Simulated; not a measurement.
# BH₃Br (doublet): from Hartree-Fock to the top rungs at distance B1–H4 along a hydrogen transfer = 1.296 Å, cc-pVDZ

Aim: climb from Hartree-Fock through coupled cluster and multireference methods for BH₃Br (doublet) at one geometry and basis, and see what each rung misses.

The runs use an electronic-structure code, Gaussian basis; cc-pVDZ, core rule «outside noble gas», up to 15 orbitals frozen.

The runs, in order: UHF; CCSD(T) on ROHF; CCSD(T) on UHF; BCCD(T) on ROHF; CISD; CCSDT(Q) on ROHF; CCSDT(Q) on UHF; CASSCF and MRCISD+Q, 3 electrons in 3 orbitals; CASSCF and NEVPT2, 3 electrons in 3 orbitals.

16 further runs of the same task are left out: 9 for a known fault of the program, 1 for a mislabelled method, 6 that didn't finish.

## 1. What is computed

The geometry derives from fragments relaxed apart (PBE0/def2-TZVP) and kept rigid, so it is no stationary point. A hydrogen atom is moved between rigid fragments. No spin-orbit coupling is included. The filled d shell of Br may be among the frozen orbitals whatever the setting's name suggests; the logs give the count.

5 atoms, charge 0, spin multiplicity 2.

Atoms are counted from 1 here; the program's logs count them from 0.

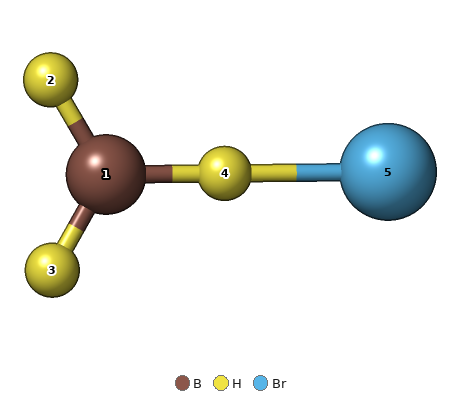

The structure; boron brown, hydrogen yellow, bromine blue; atoms are numbered from 1 in the order of the file.

Geometry (Å):

```
B    -2.62994    0.00000    0.00000
H    -3.22667    1.03357    0.00000
H    -3.22667   -1.03357    0.00000
H    -1.33394    0.00000    0.00000
Br    0.45406    0.00000    0.00000
```

In the tables R marks a restricted open-shell determinant and U an unrestricted one; 'pair' is the active space of 3 electrons in 3 orbitals; energies count from the table's Hartree-Fock row.

## 2. UHF

Input file in.yaml:

```yaml
crystal:
  periodic: [false, false, false]
  atoms:
    - {symbol: B, position_ang: [-2.629938, 0.000000, 0.000000]}
    - {symbol: H, position_ang: [-3.226671, 1.033571, 0.000000]}
    - {symbol: H, position_ang: [-3.226671, -1.033571, 0.000000]}
    - {symbol: H, position_ang: [-1.333938, 0.000000, 0.000000]}
    - {symbol: Br, position_ang: [0.454062, 0.000000, 0.000000]}
basis:
  gaussian: {orbitals: cc-pVDZ}
magnetization: {spin_polarized: true, initial_magnetization: 1}
hamiltonian: {xc: hf}
output: {orbitals: {seedname: orbitals}}
```

The run is started by

```
> dft run in.yaml --threads 1 --pin off --events-out ev --progress --plain --max-ram 2393MiB
```

What it wrote:

```text
Functional definition: HF
  name "HF"
  cite "Fock, Z. Phys. 61, 126 (1930) doi:10.1007/BF01340294"
  parent pbe
  exchange = exact_x
  correlation = 0
576 factors; integrals over basis functions are off by at most 1.9e-3 eV
mean field evaluation 1: about -70713.7444 eV, gradient 1.0e1 eV
mean field evaluation 2: about -70713.7606 eV, gradient 1.0e1 eV
mean field evaluation 4: about -70715.0802 eV, gradient 1.8e0 eV
mean field evaluation 8: about -70715.1758 eV, gradient 1.3e-1 eV
mean field evaluation 16: about -70714.7010 eV, gradient 1.4e0 eV
mean field evaluation 32: about -70712.2468 eV, gradient 1.4e1 eV
mean field evaluation 64: about -70715.1763 eV, gradient 1.9e-5 eV
mean field -70715.17634178 eV, -2598.7347980923 hartree, gradient 1.9e-5 eV, S^2 0.768957; 0 other end points of the search recorded, 0 dependent functions left out
reference -70715.17634178 eV, -2598.7347980923 hartree; 22, 21 occupied and 34, 35 virtual orbitals, 576 factors
Total energy: -70715.17634178 eV, -2598.7347980923 hartree
```

Wall time 1.1 s (1 thread of Arm Neoverse V2, shared host).

From the report: ⟨S²⟩ of the determinant 0.769 (pure doublet: 0.75).

## 3. CCSD(T) on ROHF

in.yaml, as its differences from that of step 2:

```diff
@@ -10,4 +10,3 @@
   gaussian: {orbitals: cc-pVDZ}
-magnetization: {spin_polarized: true, initial_magnetization: 1}
-hamiltonian: {xc: hf}
-output: {orbitals: {seedname: orbitals}}
+magnetization: {spin_polarized: false, initial_magnetization: 1}
+correlation: {method: ccsd_t, electrons: outside_noble_gas}
```

Launched as before.

What it wrote, shortened:

```text
Functional definition: HF
  name "HF"
  cite "Fock, Z. Phys. 61, 126 (1930) doi:10.1007/BF01340294"
  parent pbe
[...]
576 factors; integrals over basis functions are off by at most 1.9e-3 eV
[...]
mean field -70715.00930102 eV, -2598.7286594575 hartree, gradient 2.1e-6 eV, S^2 0.750000; 8 other end points of the search recorded, 0 dependent functions left out
[...]
determinant -70715.00930102 eV, -2598.7286594575 hartree, with singles and doubles -70721.54759681 eV, -2598.9689373960 hartree
determinant -70713.77017130 eV, -2598.6831222802 hartree, with singles and doubles -70720.19870579 eV, -2598.9193665653 hartree
determinant -70713.74290637 eV, -2598.6821203126 hartree, with singles and doubles -70720.17147160 eV, -2598.9183657274 hartree
15 core orbitals not correlated: weight in the atoms' cores, before any rotation towards them, 1.000 or more for the frozen orbitals, at most 0.000 for the correlated occupied ones
reference -70715.00930102 eV, -2598.7286594575 hartree; 7, 6 occupied and 34, 35 virtual orbitals, 576 factors
second order -5.47721510 eV of doubles, -0.09151920 eV of singles
cycle   1  -6.53821570 eV  change    8.0e-5 eV  update   5.3e-4
[...]
cycle   7  -6.53826522 eV  change   -1.3e-6 eV  update   2.1e-6
perturbative correction -0.10617517 eV, -0.0039018656 hartree
Total energy: -70721.65374141 eV, -2598.9728381380 hartree
```

Wall time 4.8 s (1 thread of Arm Neoverse V2, shared host).

From the report: correlation -6.6444 eV; T1 0.017; largest double amplitude 0.04.

## 4. CCSD(T) on UHF

in.yaml, as its differences from that of step 3:

```diff
@@ -10,3 +10,3 @@
   gaussian: {orbitals: cc-pVDZ}
-magnetization: {spin_polarized: false, initial_magnetization: 1}
+magnetization: {spin_polarized: true, initial_magnetization: 1}
 correlation: {method: ccsd_t, electrons: outside_noble_gas}
```

Same command.

What it wrote, shortened:

```text
Functional definition: HF
  name "HF"
  cite "Fock, Z. Phys. 61, 126 (1930) doi:10.1007/BF01340294"
  parent pbe
[...]
576 factors; integrals over basis functions are off by at most 1.9e-3 eV
[...]
mean field -70715.17634178 eV, -2598.7347980923 hartree, gradient 2.9e-6 eV, S^2 0.768957; 8 other end points of the search recorded, 0 dependent functions left out
determinant -70715.17634178 eV, -2598.7347980923 hartree, with singles and doubles -70721.55219154 eV, -2598.9691062494 hartree
determinant -70713.86686310 eV, -2598.6866756385 hartree, with singles and doubles -70720.20293200 eV, -2598.9195218759 hartree
determinant -70713.83940452 eV, -2598.6856665543 hartree, with singles and doubles -70720.17569195 eV, -2598.9185208223 hartree
15 core orbitals not correlated: weight in the atoms' cores, before any rotation towards them, 1.000 or more for the frozen orbitals, at most 0.000 for the correlated occupied ones
reference -70715.17634178 eV, -2598.7347980923 hartree; 7, 6 occupied and 34, 35 virtual orbitals, 576 factors
second order -5.37596807 eV of doubles, -0.00000000 eV of singles
cycle   1  -6.37584514 eV  change    4.6e-6 eV  update   5.9e-4
[...]
cycle   7  -6.37595064 eV  change   -2.9e-6 eV  update   1.7e-6
perturbative correction -0.10245505 eV, -0.0037651537 hartree
Total energy: -70721.65474747 eV, -2598.9728751103 hartree
```

Wall time 4.5 s (1 thread of Arm Neoverse V2, shared host).

From the report: ⟨S²⟩ of the determinant 0.769 (pure doublet: 0.75); correlation -6.4784 eV; T1 0.011; largest double amplitude 0.04.

## 5. BCCD(T) on ROHF

in.yaml, as its differences from that of step 4:

```diff
@@ -10,3 +10,3 @@
   gaussian: {orbitals: cc-pVDZ}
-magnetization: {spin_polarized: true, initial_magnetization: 1}
-correlation: {method: ccsd_t, electrons: outside_noble_gas}
+magnetization: {spin_polarized: false, initial_magnetization: 1}
+correlation: {method: bccd_t, electrons: outside_noble_gas}
```

The command is unchanged.

What it wrote, shortened:

```text
Functional definition: HF
  name "HF"
  cite "Fock, Z. Phys. 61, 126 (1930) doi:10.1007/BF01340294"
  parent pbe
[...]
576 factors; integrals over basis functions are off by at most 1.9e-3 eV
[...]
mean field -70715.00930102 eV, -2598.7286594575 hartree, gradient 2.1e-6 eV, S^2 0.750000; 8 other end points of the search recorded, 0 dependent functions left out
[...]
determinant -70715.00930102 eV, -2598.7286594575 hartree, with singles and doubles -70721.54759681 eV, -2598.9689373960 hartree
determinant -70713.77017130 eV, -2598.6831222802 hartree, with singles and doubles -70720.19870579 eV, -2598.9193665653 hartree
determinant -70713.74290637 eV, -2598.6821203126 hartree, with singles and doubles -70720.17147160 eV, -2598.9183657274 hartree
15 core orbitals not correlated: weight in the atoms' cores, before any rotation towards them, 1.000 or more for the frozen orbitals, at most 0.000 for the correlated occupied ones
reference -70715.00930102 eV, -2598.7286594575 hartree; 7, 6 occupied and 34, 35 virtual orbitals, 576 factors
second order -5.47721510 eV of doubles, -0.09151920 eV of singles
cycle   1  -6.53911112 eV  change   -8.2e-4 eV  update   3.8e-3
[...]
cycle   8  -6.53659433 eV  change   -2.1e-6 eV  update   7.7e-6
perturbative correction -0.10759107 eV, -0.0039538990 hartree
Total energy: -70721.65348641 eV, -2598.9728287673 hartree
```

It took 5 s on 1 thread of Arm Neoverse V2, shared host.

From the report: correlation -6.6442 eV; largest double amplitude 0.04.

## 6. CISD

in.yaml, as its differences from that of step 5:

```diff
@@ -11,2 +11,2 @@
 magnetization: {spin_polarized: false, initial_magnetization: 1}
-correlation: {method: bccd_t, electrons: outside_noble_gas}
+correlation: {active_space: {ras: {orbitals: [6, 1, 34], electrons: 13, max_holes: 2, max_particles: 2}, fixed_orbitals: true}}
```

Launched as before.

What it wrote:

```text
Functional definition: HF
  name "HF"
  cite "Fock, Z. Phys. 61, 126 (1930) doi:10.1007/BF01340294"
  parent pbe
  exchange = exact_x
  correlation = 0
576 factors; integrals over basis functions are off by at most 1.9e-3 eV
mean field evaluation 1: about -70713.6434 eV, gradient 1.3e1 eV
mean field evaluation 2: about -70713.6593 eV, gradient 1.3e1 eV
mean field evaluation 4: about -70714.9216 eV, gradient 1.8e0 eV
mean field evaluation 8: about -70715.0047 eV, gradient 4.5e-1 eV
mean field evaluation 16: about -70714.8979 eV, gradient 1.6e0 eV
mean field evaluation 32: about -70713.7429 eV, gradient 3.2e-3 eV
mean field -70715.00930102 eV, -2598.7286594575 hartree, gradient 2.1e-6 eV, S^2 0.750000; 6 other end points of the search recorded, 0 dependent functions left out
reference -70715.00930102 eV, -2598.7286594575 hartree; 22, 21 occupied and 34, 35 virtual orbitals, 576 factors
state -70721.04075150 eV, -2598.9503111745 hartree
Total energy: -70721.04075150 eV, -2598.9503111745 hartree
```

It took 3.6 s on 1 thread of Arm Neoverse V2, shared host.

From the report: 29,323 determinants.

## 7. CCSDT(Q) on ROHF

in.yaml, as its differences from that of step 6:

```diff
@@ -11,2 +11,2 @@
 magnetization: {spin_polarized: false, initial_magnetization: 1}
-correlation: {active_space: {ras: {orbitals: [6, 1, 34], electrons: 13, max_holes: 2, max_particles: 2}, fixed_orbitals: true}}
+correlation: {method: ccsdt_q, electrons: outside_noble_gas}
```

Launched as before.

What it wrote, shortened:

```text
Functional definition: HF
  name "HF"
  cite "Fock, Z. Phys. 61, 126 (1930) doi:10.1007/BF01340294"
  parent pbe
[...]
1049 factors; integrals over basis functions are off by at most 2.6e-7 eV
[...]
mean field -70715.00932309 eV, -2598.7286602686 hartree, gradient 2.3e-6 eV, S^2 0.750000; 8 other end points of the search recorded, 0 dependent functions left out
[...]
determinant -70715.00932309 eV, -2598.7286602686 hartree, with singles and doubles -70721.54760407 eV, -2598.9689376630 hartree
determinant -70713.77018997 eV, -2598.6831229666 hartree, with singles and doubles -70720.19871022 eV, -2598.9193667282 hartree
determinant -70713.74292385 eV, -2598.6821209549 hartree, with singles and doubles -70720.17147492 eV, -2598.9183658492 hartree
15 core orbitals not correlated: weight in the atoms' cores, before any rotation towards them, 1.000 or more for the frozen orbitals, at most 0.000 for the correlated occupied ones
reference -70715.00932309 eV, -2598.7286602686 hartree; 7, 6 occupied and 34, 35 virtual orbitals, 1049 factors
second order -5.47722682 eV of doubles, -0.09151932 eV of singles
cycle   1  -6.30120200 eV  change   -7.3e-1 eV  update   6.3e-2
[...]
cycle  16  -6.66323243 eV  change   -3.4e-8 eV  update   1.2e-6
perturbative correction -0.00761698 eV, -0.0002799189 hartree
Total energy: -70721.68017250 eV, -2598.9738094629 hartree
```

It took 47 s on 1 thread of Arm Neoverse V2, shared host; peak memory 0.71 GiB.

From the report: correlation -6.6708 eV; T1 0.018; largest double amplitude 0.05.

## 8. CCSDT(Q) on UHF

in.yaml, as its differences from that of step 7:

```diff
@@ -10,3 +10,3 @@
   gaussian: {orbitals: cc-pVDZ}
-magnetization: {spin_polarized: false, initial_magnetization: 1}
+magnetization: {spin_polarized: true, initial_magnetization: 1}
 correlation: {method: ccsdt_q, electrons: outside_noble_gas}
```

The command is unchanged.

What it wrote, shortened:

```text
Functional definition: HF
  name "HF"
  cite "Fock, Z. Phys. 61, 126 (1930) doi:10.1007/BF01340294"
  parent pbe
[...]
1049 factors; integrals over basis functions are off by at most 2.6e-7 eV
[...]
mean field -70715.17636429 eV, -2598.7347989195 hartree, gradient 1.3e-6 eV, S^2 0.768957; 8 other end points of the search recorded, 0 dependent functions left out
determinant -70715.17636429 eV, -2598.7347989195 hartree, with singles and doubles -70721.55219888 eV, -2598.9691065191 hartree
determinant -70713.86688202 eV, -2598.6866763336 hartree, with singles and doubles -70720.20293680 eV, -2598.9195220523 hartree
determinant -70713.83942222 eV, -2598.6856672045 hartree, with singles and doubles -70720.17569506 eV, -2598.9185209367 hartree
15 core orbitals not correlated: weight in the atoms' cores, before any rotation towards them, 1.000 or more for the frozen orbitals, at most 0.000 for the correlated occupied ones
reference -70715.17636429 eV, -2598.7347989195 hartree; 7, 6 occupied and 34, 35 virtual orbitals, 1049 factors
second order -5.37597954 eV of doubles, -0.00000000 eV of singles
cycle   1  -6.12656395 eV  change   -7.5e-1 eV  update   6.4e-2
[...]
cycle  16  -6.49771209 eV  change   -5.4e-7 eV  update   1.2e-6
perturbative correction -0.00748316 eV, -0.0002750012 hartree
Total energy: -70721.68155955 eV, -2598.9738604359 hartree
```

Run time: 40 s. Hardware: 1 thread of Arm Neoverse V2, shared host; peak memory 0.56 GiB.

From the report: ⟨S²⟩ of the determinant 0.769 (pure doublet: 0.75); correlation -6.5052 eV; T1 0.012; largest double amplitude 0.05.

## 9. CASSCF and MRCISD+Q, 3 electrons in 3 orbitals

in.yaml, as its differences from that of step 8:

```diff
@@ -10,3 +10,3 @@
   gaussian: {orbitals: cc-pVDZ}
-magnetization: {spin_polarized: true, initial_magnetization: 1}
-correlation: {method: ccsdt_q, electrons: outside_noble_gas}
+magnetization: {spin_polarized: false, initial_magnetization: 1}
+correlation: {method: fic_mrcisd_q, electrons: outside_noble_gas, active_space: {window: {electrons: 3, orbitals: 3}}}
```

Launched as before.

What it wrote, shortened:

```text
Functional definition: HF
  name "HF"
  cite "Fock, Z. Phys. 61, 126 (1930) doi:10.1007/BF01340294"
  parent pbe
[...]
576 factors; integrals over basis functions are off by at most 1.9e-3 eV
[...]
mean field -70715.00930102 eV, -2598.7286594575 hartree, gradient 2.1e-6 eV, S^2 0.750000; 6 other end points of the search recorded, 0 dependent functions left out
reference -70715.00930102 eV, -2598.7286594575 hartree; 22, 21 occupied and 34, 35 virtual orbitals, 576 factors
state -70715.47205714 eV, -2598.7456654315 hartree
contracted CI cycle   1: correlation 0.00000000 eV, 0.0000000000 hartree, residual 1.93e1 eV
contracted CI cycle   2: correlation -5.52021828 eV, -0.2028642801 hartree, residual 2.67e0 eV
contracted CI cycle   3: correlation -5.63659063 eV, -0.2071408851 hartree, residual 5.86e-1 eV
contracted CI cycle   4: correlation -5.64204605 eV, -0.2073413679 hartree, residual 1.46e-1 eV
contracted CI cycle   5: correlation -5.64243680 eV, -0.2073557280 hartree, residual 4.60e-2 eV
contracted CI cycle   6: correlation -5.64247829 eV, -0.2073572527 hartree, residual 1.53e-2 eV
contracted CI cycle   7: correlation -5.64248315 eV, -0.2073574311 hartree, residual 5.14e-3 eV
contracted CI cycle   8: correlation -5.64248366 eV, -0.2073574500 hartree, residual 1.64e-3 eV
state -70715.47205714 eV, -2598.7456654315 hartree; corrected -70721.64861118 eV, -2598.9726496058 hartree
Total energy: -70721.64861118 eV, -2598.9726496058 hartree
```

It took 2.5 s on 1 thread of Arm Neoverse V2, shared host.

From the report: 9 determinants; active occupations 1.98, 1.00, 0.02.

## 10. CASSCF and NEVPT2, 3 electrons in 3 orbitals

in.yaml, as its differences from that of step 9:

```diff
@@ -11,2 +11,2 @@
 magnetization: {spin_polarized: false, initial_magnetization: 1}
-correlation: {method: fic_mrcisd_q, electrons: outside_noble_gas, active_space: {window: {electrons: 3, orbitals: 3}}}
+correlation: {method: sc_nevpt2, electrons: outside_noble_gas, active_space: {window: {electrons: 3, orbitals: 3}}}
```

Launched as before.

What it wrote:

```text
Functional definition: HF
  name "HF"
  cite "Fock, Z. Phys. 61, 126 (1930) doi:10.1007/BF01340294"
  parent pbe
  exchange = exact_x
  correlation = 0
576 factors; integrals over basis functions are off by at most 1.9e-3 eV
mean field evaluation 1: about -70713.6434 eV, gradient 1.3e1 eV
mean field evaluation 2: about -70713.6593 eV, gradient 1.3e1 eV
mean field evaluation 4: about -70714.9216 eV, gradient 1.8e0 eV
mean field evaluation 8: about -70715.0047 eV, gradient 4.5e-1 eV
mean field evaluation 16: about -70714.8979 eV, gradient 1.6e0 eV
mean field evaluation 32: about -70713.7429 eV, gradient 3.2e-3 eV
mean field -70715.00930102 eV, -2598.7286594575 hartree, gradient 2.1e-6 eV, S^2 0.750000; 6 other end points of the search recorded, 0 dependent functions left out
reference -70715.00930102 eV, -2598.7286594575 hartree; 22, 21 occupied and 34, 35 virtual orbitals, 576 factors
state -70715.47205714 eV, -2598.7456654315 hartree
state -70715.47205714 eV, -2598.7456654315 hartree; corrected -70720.57166540 eV, -2598.9330725783 hartree
Total energy: -70720.57166540 eV, -2598.9330725783 hartree
```

Wall time 2.2 s (1 thread of Arm Neoverse V2, shared host).

From the report: 9 determinants; active occupations 1.98, 1.00, 0.02.

## 11. Misses and costs

The yardstick is UCCSDT(Q), where the cluster series has nearly closed. Rows without a time come out of other runs: HF, MP2 and CCSD of CCSD(T), CCSDT of CCSDT(Q), CASSCF and MRCISD of the multireference runs.

Differences are taken before rounding.

| method | energy from the lowest RHF (kcal/mol) | from UCCSDT(Q) (kcal/mol) | time |
| --- | --- | --- | --- |
| RHF | 0.00 | +153.87 |  |
| UHF | -3.85 | +150.01 |  |
| RMP2 | -128.42 | +25.45 |  |
| UMP2 | -127.82 | +26.04 |  |
| CISD | -139.09 | +14.78 | 3.6 s |
| RCCSD | -150.78 | +3.09 |  |
| UCCSD | -150.88 | +2.98 |  |
| RCCSD(T) | -153.22 | +0.64 | 4.8 s |
| UCCSD(T) | -153.25 | +0.62 | 4.5 s |
| BCCD(T) | -153.22 | +0.65 | 5 s |
| RCCSDT | -153.66 | +0.21 |  |
| UCCSDT | -153.69 | +0.17 |  |
| RCCSDT(Q) | -153.83 | +0.03 | 47 s |
| UCCSDT(Q) | -153.87 | 0 | 40 s |
| CASSCF pair | -10.67 | +143.19 |  |
| NEVPT2 pair | -128.27 | +25.59 | 2.2 s |
| MRCISD pair | -140.79 | +13.08 |  |
| MRCISD+Q pair | -153.11 | +0.76 | 2.5 s |

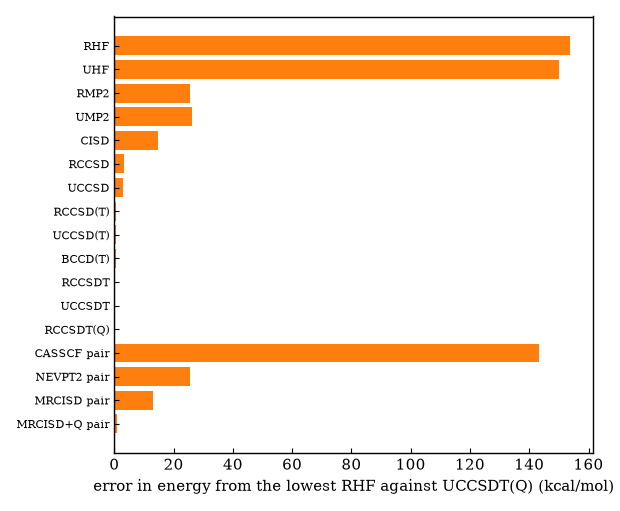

Deviations from UCCSDT(Q), method by method.

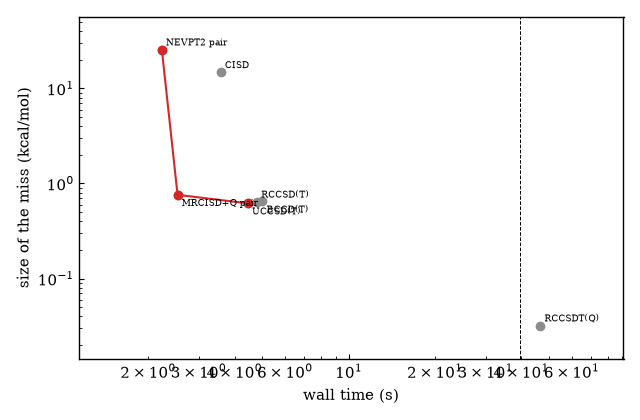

Accuracy for the time spent; red marks the levels that beat every quicker one drawn (of those quicker than the yardstick), and the dashed line is the time of UCCSDT(Q). Times are from a shared host.

## 12. Summary of results

| quantity | value |
| --- | --- |
| UCCSDT(Q) below the RHF energy | -6.6723 eV |
| RMP2 from UCCSDT(Q) | +25.45 kcal/mol |
| UMP2 from UCCSDT(Q) | +26.04 kcal/mol |
| RCCSD from UCCSDT(Q) | +3.09 kcal/mol |
| RCCSD(T) from UCCSDT(Q) | +0.64 kcal/mol |
| UCCSD(T) from UCCSDT(Q) | +0.62 kcal/mol |
| RCCSDT(Q) from UCCSDT(Q) | +0.03 kcal/mol |
| NEVPT2 pair from UCCSDT(Q) | +25.59 kcal/mol |
| MRCISD+Q pair from UCCSDT(Q) | +0.76 kcal/mol |
| levels within 1 kcal/mol (43 meV) | RCCSD(T), UCCSD(T), BCCD(T), RCCSDT, UCCSDT, RCCSDT(Q), MRCISD+Q pair |
| T1 diagnostic | 0.017 |

In words: RCCSD(T) lands +0.64 kcal/mol from the yardstick (0.4 % of the correlation energy). Of the multireference levels listed MRCISD+Q pair comes nearest in total energy (+0.76 kcal/mol), which doesn't show that its space is the better one. These misses are within one basis, not against nature; the frozen cores of restricted and unrestricted runs differ, which can shift their rows.

UCCSD(T) reaches 0.62 kcal/mol from the reference in 4.5 s, where UCCSDT(Q) took 40 s; the quickest level in the cost chart, NEVPT2 pair, takes 2.2 s and misses by 25.59 kcal/mol.
